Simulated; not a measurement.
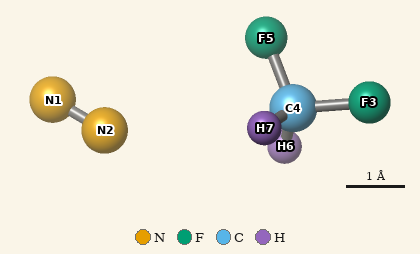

*The input geometry (ball-and-stick view, seen at a tilt; atoms are numbered from 1 in the order of the input).*

Bond lengths as drawn: C–F 1.35 Å, C–H 1.09 Å and N–N 1.09 Å.

## Molecular dynamics, with input and output: CH$_{2}$F$_{2}$N$_{2}$ (part 1 of 2)

The run: molecular dynamics of CH$_{2}$F$_{2}$N$_{2}$. Method and program: RKS PBE0-D4/def2-SVP.

Figures and captions count atoms from 1; the log counts them from 0 in places.

The program's output
```
Functional definition: PBE0
  name "PBE0"
  cite "Adamo & Barone, J. Chem. Phys. 110, 6158 (1999) doi:10.1063/1.478522"
  cite "Perdew, Burke & Ernzerhof, Phys. Rev. Lett. 77, 3865 (1996) doi:10.1103/PhysRevLett.77.3865"
  parent pbe
  parameter a = 0.25
  parameter kappa = 0.804
  parameter beta = 0.06672455060314922
  exchange = (1 - a)*pbe_x(kappa = kappa, mu = beta*pi^2/3) + a*exact_x
  correlation = pbe_c(beta = beta)
875 factors; integrals over basis functions are off by at most 2.7e-4 eV
mean field evaluation 1: about -9464.7846 eV, gradient 2.8e1 eV
mean field evaluation 2: about -9465.0795 eV, gradient 2.7e1 eV
mean field evaluation 4: about -9466.1593 eV, gradient 1.4e0 eV
mean field evaluation 8: about -9466.2419 eV, gradient 8.5e-2 eV
mean field -9466.24193776 eV, -347.8779747634 hartree, gradient 2.0e-5 eV, S^2 0.000000; 0 other end points of the search recorded, 0 dependent functions left out
the calculation of the forces begins
reference -9466.24195296 eV, -347.8779753222 hartree; 20, 20 occupied and 60, 60 virtual orbitals, 875 factors
md step     0: t =     0.00 fs  T =   500.0 K  F+E_penalty+E_count = -9466.29844345 eV  E_kin = 0.323150 eV  conserved = -9465.97529346 eV  (26 SCF iters)
these checks for a lower state are left out or cut short: starts, cluster_reference, orbital_swaps, neighbouring_geometries, increment
875 factors; integrals over basis functions are off by at most 2.7e-4 eV
mean field evaluation 16: about -9466.1443 eV, gradient 2.0e0 eV
mean field -9466.23794696 eV, -347.8778281044 hartree, gradient 2.3e-5 eV, S^2 0.000000; 0 other end points of the search recorded, 0 dependent functions left out
the calculation of the forces begins
reference -9466.23796213 eV, -347.8778286616 hartree; 20, 20 occupied and 60, 60 virtual orbitals, 875 factors
md step     1: t =     1.00 fs  T =   494.3 K  F+E_penalty+E_count = -9466.29434996 eV  E_kin = 0.319437 eV  conserved = -9465.97491332 eV  (30 SCF iters, 3 dispersion substeps)
[... from here on the SCF iterations and repeated set-up lines of each step are left out, up to the last step ...]
md step     2: t =     2.00 fs  T =   492.5 K  F+E_penalty+E_count = -9466.29333673 eV  E_kin = 0.318284 eV  conserved = -9465.97505347 eV  (31 SCF iters, 3 dispersion substeps)
md step     3: t =     3.00 fs  T =   492.0 K  F+E_penalty+E_count = -9466.29346431 eV  E_kin = 0.317965 eV  conserved = -9465.97550154 eV  (30 SCF iters, 3 dispersion substeps)
md step     4: t =     4.00 fs  T =   483.9 K  F+E_penalty+E_count = -9466.28840746 eV  E_kin = 0.312731 eV  conserved = -9465.97568207 eV  (31 SCF iters, 3 dispersion substeps)
md step     5: t =     5.00 fs  T =   464.8 K  F+E_penalty+E_count = -9466.27574457 eV  E_kin = 0.300392 eV  conserved = -9465.97536297 eV  (30 SCF iters, 3 dispersion substeps)
md step     6: t =     6.00 fs  T =   442.0 K  F+E_penalty+E_count = -9466.26046699 eV  E_kin = 0.285654 eV  conserved = -9465.97483246 eV  (31 SCF iters, 3 dispersion substeps)
md step     7: t =     7.00 fs  T =   427.5 K  F+E_penalty+E_count = -9466.25080570 eV  E_kin = 0.276320 eV  conserved = -9465.97451965 eV  (31 SCF iters, 3 dispersion substeps)
md step     8: t =     8.00 fs  T =   428.9 K  F+E_penalty+E_count = -9466.25172840 eV  E_kin = 0.277172 eV  conserved = -9465.97461272 eV  (31 SCF iters, 3 dispersion substeps)
md step     9: t =     9.00 fs  T =   444.2 K  F+E_penalty+E_count = -9466.26195873 eV  E_kin = 0.287073 eV  conserved = -9465.97497307 eV  (31 SCF iters, 3 dispersion substeps)
md step    10: t =    10.00 fs  T =   465.4 K  F+E_penalty+E_count = -9466.27596962 eV  E_kin = 0.300773 eV  conserved = -9465.97532202 eV  (31 SCF iters, 3 dispersion substeps)
md step    11: t =    11.00 fs  T =   484.1 K  F+E_penalty+E_count = -9466.28817443 eV  E_kin = 0.312848 eV  conserved = -9465.97549640 eV  (31 SCF iters, 3 dispersion substeps)
md step    12: t =    12.00 fs  T =   495.4 K  F+E_penalty+E_count = -9466.29548554 eV  E_kin = 0.320183 eV  conserved = -9465.97552104 eV  (30 SCF iters, 3 dispersion substeps)
md step    13: t =    13.00 fs  T =   498.2 K  F+E_penalty+E_count = -9466.29716877 eV  E_kin = 0.321987 eV  conserved = -9465.97544986 eV  (31 SCF iters, 3 dispersion substeps)
md step    14: t =    14.00 fs  T =   493.8 K  F+E_penalty+E_count = -9466.29412670 eV  E_kin = 0.319149 eV  conserved = -9465.97529560 eV  (30 SCF iters, 3 dispersion substeps)
md step    15: t =    15.00 fs  T =   485.5 K  F+E_penalty+E_count = -9466.28857966 eV  E_kin = 0.313797 eV  conserved = -9465.97515124 eV  (31 SCF iters, 3 dispersion substeps)
md step    16: t =    16.00 fs  T =   476.5 K  F+E_penalty+E_count = -9466.28269419 eV  E_kin = 0.307970 eV  conserved = -9465.97514439 eV  (31 SCF iters, 3 dispersion substeps)
md step    17: t =    17.00 fs  T =   467.3 K  F+E_penalty+E_count = -9466.27677672 eV  E_kin = 0.301994 eV  conserved = -9465.97525556 eV  (27 SCF iters, 3 dispersion substeps)
md step    18: t =    18.00 fs  T =   455.9 K  F+E_penalty+E_count = -9466.26945834 eV  E_kin = 0.294651 eV  conserved = -9465.97533677 eV  (31 SCF iters, 3 dispersion substeps)
md step    19: t =    19.00 fs  T =   441.2 K  F+E_penalty+E_count = -9466.25981612 eV  E_kin = 0.285150 eV  conserved = -9465.97525482 eV  (30 SCF iters, 3 dispersion substeps)
md step    20: t =    20.00 fs  T =   425.7 K  F+E_penalty+E_count = -9466.24943074 eV  E_kin = 0.275107 eV  conserved = -9465.97497699 eV  (31 SCF iters, 3 dispersion substeps)
md step    21: t =    21.00 fs  T =   416.1 K  F+E_penalty+E_count = -9466.24283483 eV  E_kin = 0.268918 eV  conserved = -9465.97464128 eV  (30 SCF iters, 3 dispersion substeps)
md step    22: t =    22.00 fs  T =   419.9 K  F+E_penalty+E_count = -9466.24516752 eV  E_kin = 0.271396 eV  conserved = -9465.97457525 eV  (31 SCF iters, 3 dispersion substeps)
md step    23: t =    23.00 fs  T =   438.0 K  F+E_penalty+E_count = -9466.25716679 eV  E_kin = 0.283055 eV  conserved = -9465.97500556 eV  (31 SCF iters, 3 dispersion substeps)
md step    24: t =    24.00 fs  T =   460.3 K  F+E_penalty+E_count = -9466.27211229 eV  E_kin = 0.297479 eV  conserved = -9465.97562876 eV  (31 SCF iters, 3 dispersion substeps)
md step    25: t =    25.00 fs  T =   473.2 K  F+E_penalty+E_count = -9466.28053014 eV  E_kin = 0.305818 eV  conserved = -9465.97581958 eV  (31 SCF iters, 3 dispersion substeps)
md step    26: t =    26.00 fs  T =   472.2 K  F+E_penalty+E_count = -9466.27932985 eV  E_kin = 0.305163 eV  conserved = -9465.97539002 eV  (31 SCF iters, 3 dispersion substeps)
md step    27: t =    27.00 fs  T =   465.9 K  F+E_penalty+E_count = -9466.27459421 eV  E_kin = 0.301107 eV  conserved = -9465.97482937 eV  (30 SCF iters, 3 dispersion substeps)
md step    28: t =    28.00 fs  T =   466.0 K  F+E_penalty+E_count = -9466.27446787 eV  E_kin = 0.301185 eV  conserved = -9465.97474814 eV  (30 SCF iters, 3 dispersion substeps)
md step    29: t =    29.00 fs  T =   474.2 K  F+E_penalty+E_count = -9466.28014499 eV  E_kin = 0.306503 eV  conserved = -9465.97523550 eV  (31 SCF iters, 3 dispersion substeps)
md step    30: t =    30.00 fs  T =   480.3 K  F+E_penalty+E_count = -9466.28450635 eV  E_kin = 0.310448 eV  conserved = -9465.97578549 eV  (30 SCF iters, 3 dispersion substeps)
md step    31: t =    31.00 fs  T =   473.0 K  F+E_penalty+E_count = -9466.27961667 eV  E_kin = 0.305670 eV  conserved = -9465.97581042 eV  (31 SCF iters, 3 dispersion substeps)
md step    32: t =    32.00 fs  T =   452.1 K  F+E_penalty+E_count = -9466.26542491 eV  E_kin = 0.292185 eV  conserved = -9465.97524059 eV  (31 SCF iters, 3 dispersion substeps)
md step    33: t =    33.00 fs  T =   430.4 K  F+E_penalty+E_count = -9466.25067860 eV  E_kin = 0.278185 eV  conserved = -9465.97463016 eV  (31 SCF iters, 3 dispersion substeps)
md step    34: t =    34.00 fs  T =   421.5 K  F+E_penalty+E_count = -9466.24466773 eV  E_kin = 0.272388 eV  conserved = -9465.97455527 eV  (31 SCF iters, 3 dispersion substeps)
md step    35: t =    35.00 fs  T =   427.4 K  F+E_penalty+E_count = -9466.24874110 eV  E_kin = 0.276202 eV  conserved = -9465.97496280 eV  (26 SCF iters, 3 dispersion substeps)
md step    36: t =    36.00 fs  T =   439.6 K  F+E_penalty+E_count = -9466.25687092 eV  E_kin = 0.284087 eV  conserved = -9465.97536722 eV  (29 SCF iters, 3 dispersion substeps)
md step    37: t =    37.00 fs  T =   448.7 K  F+E_penalty+E_count = -9466.26272566 eV  E_kin = 0.290016 eV  conserved = -9465.97546381 eV  (30 SCF iters, 3 dispersion substeps)
md step    38: t =    38.00 fs  T =   452.0 K  F+E_penalty+E_count = -9466.26450424 eV  E_kin = 0.292149 eV  conserved = -9465.97528928 eV  (30 SCF iters, 3 dispersion substeps)
md step    39: t =    39.00 fs  T =   452.8 K  F+E_penalty+E_count = -9466.26458634 eV  E_kin = 0.292652 eV  conserved = -9465.97505627 eV  (31 SCF iters, 3 dispersion substeps)
md step    40: t =    40.00 fs  T =   455.7 K  F+E_penalty+E_count = -9466.26623412 eV  E_kin = 0.294550 eV  conserved = -9465.97499996 eV  (30 SCF iters, 3 dispersion substeps)
md step    41: t =    41.00 fs  T =   461.7 K  F+E_penalty+E_count = -9466.27006923 eV  E_kin = 0.298397 eV  conserved = -9465.97519075 eV  (30 SCF iters, 3 dispersion substeps)
md step    42: t =    42.00 fs  T =   466.6 K  F+E_penalty+E_count = -9466.27324262 eV  E_kin = 0.301557 eV  conserved = -9465.97541397 eV  (31 SCF iters, 3 dispersion substeps)
md step    43: t =    43.00 fs  T =   465.9 K  F+E_penalty+E_count = -9466.27262288 eV  E_kin = 0.301140 eV  conserved = -9465.97542760 eV  (30 SCF iters, 3 dispersion substeps)
md step    44: t =    44.00 fs  T =   459.5 K  F+E_penalty+E_count = -9466.26810218 eV  E_kin = 0.296944 eV  conserved = -9465.97532336 eV  (31 SCF iters, 3 dispersion substeps)
md step    45: t =    45.00 fs  T =   449.3 K  F+E_penalty+E_count = -9466.26130862 eV  E_kin = 0.290394 eV  conserved = -9465.97530088 eV  (31 SCF iters, 3 dispersion substeps)
md step    46: t =    46.00 fs  T =   436.8 K  F+E_penalty+E_count = -9466.25293569 eV  E_kin = 0.282294 eV  conserved = -9465.97525072 eV  (30 SCF iters, 3 dispersion substeps)
md step    47: t =    47.00 fs  T =   423.8 K  F+E_penalty+E_count = -9466.24411463 eV  E_kin = 0.273933 eV  conserved = -9465.97501622 eV  (31 SCF iters, 3 dispersion substeps)
md step    48: t =    48.00 fs  T =   415.8 K  F+E_penalty+E_count = -9466.23842388 eV  E_kin = 0.268714 eV  conserved = -9465.97477246 eV  (30 SCF iters, 3 dispersion substeps)
md step    49: t =    49.00 fs  T =   417.5 K  F+E_penalty+E_count = -9466.23937208 eV  E_kin = 0.269856 eV  conserved = -9465.97481596 eV  (31 SCF iters, 3 dispersion substeps)
md step    50: t =    50.00 fs  T =   427.8 K  F+E_penalty+E_count = -9466.24610192 eV  E_kin = 0.276479 eV  conserved = -9465.97517280 eV  (31 SCF iters, 3 dispersion substeps)
md step    51: t =    51.00 fs  T =   438.4 K  F+E_penalty+E_count = -9466.25303299 eV  E_kin = 0.283323 eV  conserved = -9465.97552645 eV  (31 SCF iters, 3 dispersion substeps)
md step    52: t =    52.00 fs  T =   441.4 K  F+E_penalty+E_count = -9466.25467166 eV  E_kin = 0.285276 eV  conserved = -9465.97549161 eV  (30 SCF iters, 3 dispersion substeps)
md step    53: t =    53.00 fs  T =   437.5 K  F+E_penalty+E_count = -9466.25139899 eV  E_kin = 0.282755 eV  conserved = -9465.97502663 eV  (26 SCF iters, 3 dispersion substeps)
md step    54: t =    54.00 fs  T =   436.4 K  F+E_penalty+E_count = -9466.24995533 eV  E_kin = 0.282016 eV  conserved = -9465.97461627 eV  (30 SCF iters, 3 dispersion substeps)
md step    55: t =    55.00 fs  T =   446.2 K  F+E_penalty+E_count = -9466.25620559 eV  E_kin = 0.288367 eV  conserved = -9465.97482149 eV  (31 SCF iters, 3 dispersion substeps)
md step    56: t =    56.00 fs  T =   462.5 K  F+E_penalty+E_count = -9466.26711550 eV  E_kin = 0.298913 eV  conserved = -9465.97550859 eV  (31 SCF iters, 3 dispersion substeps)
md step    57: t =    57.00 fs  T =   471.1 K  F+E_penalty+E_count = -9466.27275037 eV  E_kin = 0.304470 eV  conserved = -9465.97592475 eV  (30 SCF iters, 3 dispersion substeps)
md step    58: t =    58.00 fs  T =   463.3 K  F+E_penalty+E_count = -9466.26708703 eV  E_kin = 0.299433 eV  conserved = -9465.97564409 eV  (31 SCF iters, 3 dispersion substeps)
md step    59: t =    59.00 fs  T =   445.2 K  F+E_penalty+E_count = -9466.25438199 eV  E_kin = 0.287724 eV  conserved = -9465.97498957 eV  (31 SCF iters, 3 dispersion substeps)
these checks for a lower state are left out or cut short: starts, cluster_reference, orbital_swaps, neighbouring_geometries, increment
875 factors; integrals over basis functions are off by at most 5.7e-4 eV
mean field evaluation 480: about -9466.1930 eV, gradient 2.9e-4 eV
mean field -9466.19300813 eV, -347.8761766326 hartree, gradient 6.7e-6 eV, S^2 0.000000; 0 other end points of the search recorded, 0 dependent functions left out
the calculation of the forces begins
reference -9466.19302436 eV, -347.8761772290 hartree; 20, 20 occupied and 60, 60 virtual orbitals, 875 factors
875 factors; integrals over basis functions are off by at most 5.7e-4 eV
mean field -9466.19300813 eV, -347.8761766326 hartree, gradient 6.7e-6 eV, S^2 0.000000; 1 other end points of the search recorded, 0 dependent functions left out
the calculation of the forces begins
reference -9466.19302436 eV, -347.8761772290 hartree; 20, 20 occupied and 60, 60 virtual orbitals, 875 factors
md step    60: t =    60.00 fs  T =   431.2 K  F+E_penalty+E_count = -9466.24460585 eV  E_kin = 0.278705 eV  conserved = -9465.97457045 eV  (27 SCF iters, 3 dispersion substeps)
```

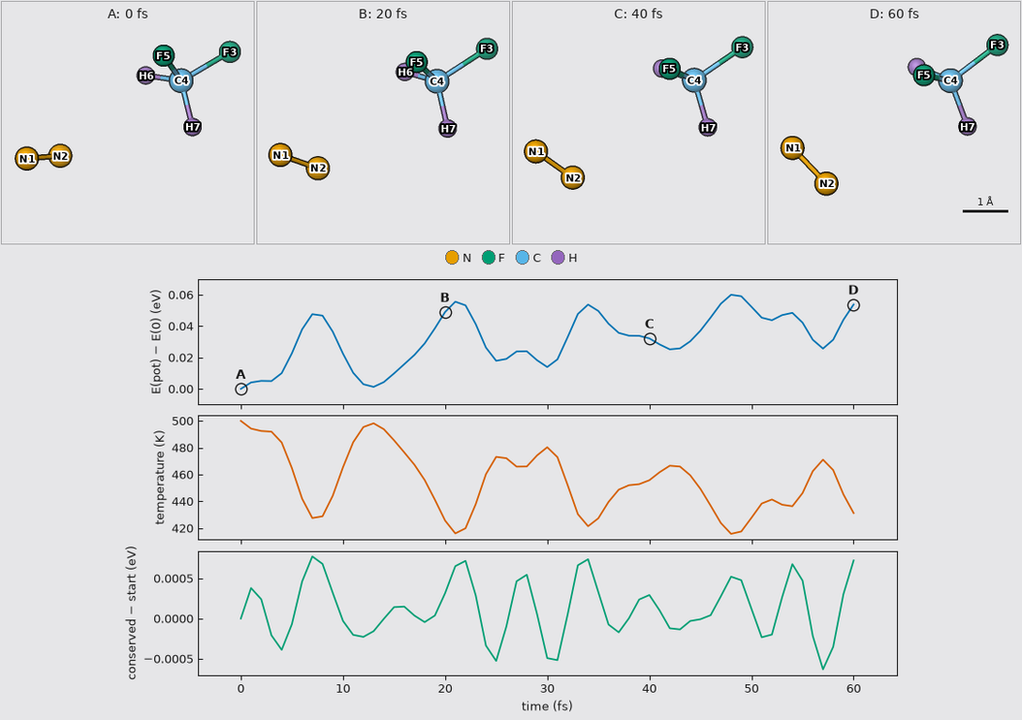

*Frames of the molecular dynamics (ball-and-stick, seen at a tilt) above the curves, on which the letters mark them.*

The trajectory kept here has 61 frames over 60 fs. The temperature starts at 500 K, ranges from 416 to 500 K and averages 446 K over the second half. The potential energy ends 0.054 eV above its first value. The conserved quantity stays within 0.0014 eV. After an unweighted best fit of the last frame on the first, the root-mean-square displacement is 0.48 Å, and N2 has moved furthest (0.87 Å).

```
Total energy: -9466.24462208 eV, -347.8780734103 hartree
Atom 0 at    -0.641355    -0.861722    -2.866692 Å, force     1.663913     1.472380     0.153959 eV/Å
Atom 1 at     0.188488    -0.124947    -2.796737 Å, force    -1.661100    -1.473905    -0.101822 eV/Å
Atom 2 at     0.243653     0.059275     2.558035 Å, force    -0.004117    -0.301176     0.547057 eV/Å
Atom 3 at    -0.087819     0.326742     1.297288 Å, force    -0.581486     0.301438    -0.431830 eV/Å
Atom 4 at     0.171941    -0.744893     0.521649 Å, force     0.207628     0.157528     0.004051 eV/Å
Atom 5 at    -1.192754     0.518436     1.222749 Å, force     0.613353     0.094106     0.133900 eV/Å
Atom 6 at     0.527473     1.200794     0.990466 Å, force    -0.238192    -0.250370    -0.305315 eV/Å
Dipole moment:    -0.135564     0.315084    -0.098087 e Å
```

Trajectory as extended XYZ (Å, eV, eV/Å), 28 of the 61 frames kept, from step=0 to step=60
```
7
Properties=species:S:1:pos:R:3:forces:R:3 step=0 time_fs=0.0 energy=-9466.29844 temperature=500.0
N    -0.3046   -0.7153   -3.1243   -0.1009  -0.9099  -1.0657
N    -0.2264   -0.0092   -2.2986    0.1044   0.8996   1.1000
F     0.2316    0.3428    2.3735   -0.0247   0.0265  -0.2502
C     0.1011    0.2006    1.0358    0.0613  -0.6443   0.5840
F     0.0807   -1.1199    0.7442   -0.0046   0.2603  -0.0302
H    -0.8477    0.6448    0.7237   -0.2609   0.1824  -0.1451
H     0.9654    0.6561    0.5455    0.2255   0.1854  -0.1929
7
Properties=species:S:1:pos:R:3:forces:R:3 step=2 time_fs=2.0 energy=-9466.29334 temperature=492.5
N    -0.3192   -0.7262   -3.1200   -0.1798  -1.1884  -1.3352
N    -0.2093   -0.0067   -2.3127    0.1827   1.1788   1.3725
F     0.2325    0.3332    2.3756   -0.0926   0.0324   0.3573
C     0.0941    0.2030    1.0532    0.3619  -0.3054  -0.1423
F     0.0833   -1.1068    0.7369    0.0902   0.0045  -0.0365
H    -0.8527    0.6328    0.7266   -0.4171   0.2939  -0.0524
H     0.9531    0.6930    0.5689    0.0547  -0.0158  -0.1635
7
Properties=species:S:1:pos:R:3:forces:R:3 step=4 time_fs=4.0 energy=-9466.28841 temperature=483.9
N    -0.3342   -0.7402   -3.1192   -0.0417  -0.2309  -0.2502
N    -0.1918   -0.0011   -2.3232    0.0441   0.2219   0.2886
F     0.2332    0.3236    2.3784   -0.1239   0.0179   0.9341
C     0.0881    0.2045    1.0701    0.1703   0.3517  -1.0758
F     0.0861   -1.0938    0.7296    0.1698  -0.2302  -0.0418
H    -0.8721    0.6315    0.7279   -0.0212   0.1348   0.2075
H     0.9426    0.7293    0.5862   -0.1974  -0.2652  -0.0625
7
Properties=species:S:1:pos:R:3:forces:R:3 step=7 time_fs=7.0 energy=-9466.25081 temperature=427.5
N    -0.3567   -0.7612   -3.1180    0.3642   1.4497   1.4686
N    -0.1656    0.0072   -2.3388   -0.3619  -1.4580  -1.4284
F     0.2338    0.3092    2.3864   -0.0978  -0.0099   1.4279
C     0.0797    0.2092    1.0886   -0.3766   0.8149  -1.6706
F     0.0910   -1.0752    0.7185    0.2117  -0.4640  -0.0781
H    -0.8986    0.6370    0.7469    0.3487  -0.0538   0.4061
H     0.9136    0.7643    0.6072   -0.0883  -0.2789  -0.1255
```

Cost: the run behind this (7 atoms in its input) took 28 s on 4 threads of Intel Xeon Platinum 8559C. The command was `dft run in.yaml --threads 4 --pin off --events-out ev --progress --plain --max-ram 9574MiB`. The host was shared, so the time is rough. The program was a development build.
